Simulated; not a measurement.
# Reflection and absorption of AlN

AlN in the cubic space group F4̄3m, with a = 4.368 Å. The response was computed with PBE, for independent particles, on a mesh of 14 × 14 × 14 k-points, with Gaussian lines of 0.25 eV full width. The curves follow from the dielectric function.

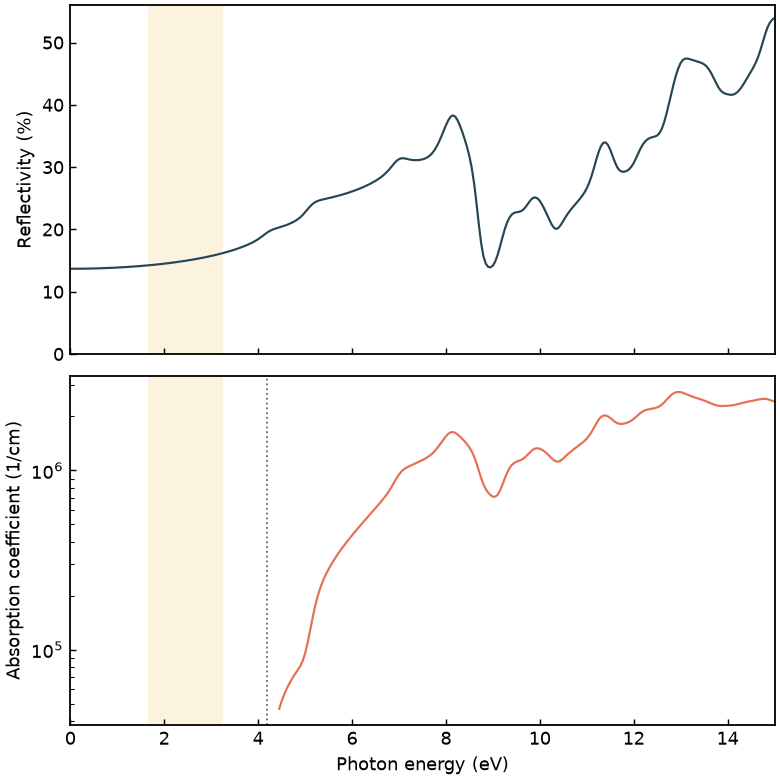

At normal incidence a surface in air reflects 14.5 % of light of 2.0 eV. The dotted line marks the smallest vertical gap on the mesh, 4.19 eV. The absorption curve is drawn from 4.4 eV on, since nearer the gap the width of the lines shapes it. At 5.5 eV the coefficient is 280000 per cm, so the intensity falls to 1/e within 35.6 nm. Visible light is shaded. All of it lies below the calculated gap, so a perfect crystal would be colourless at this level.

Weak waves in the curves can still stem from the k-mesh. Excitons are missing, so measured absorption is stronger near its onset. Local fields are left out too. The smallest gap of all, 3.51 eV on the mesh, is indirect; the weak absorption that sets in there needs phonons and is missing here. PBE as a rule gives too small gaps, so direct absorption probably starts at a higher energy in the real crystal. This is not the usual form of AlN, which has the space group P6₃mc.

Run time: 2.1 s on 4 threads of Arm Neoverse V2, shared host (SCF and optical response, PBE, AlN, 2 atoms, k-mesh 9×9×9, cutoff 420 eV, dense mesh 14×14×14).
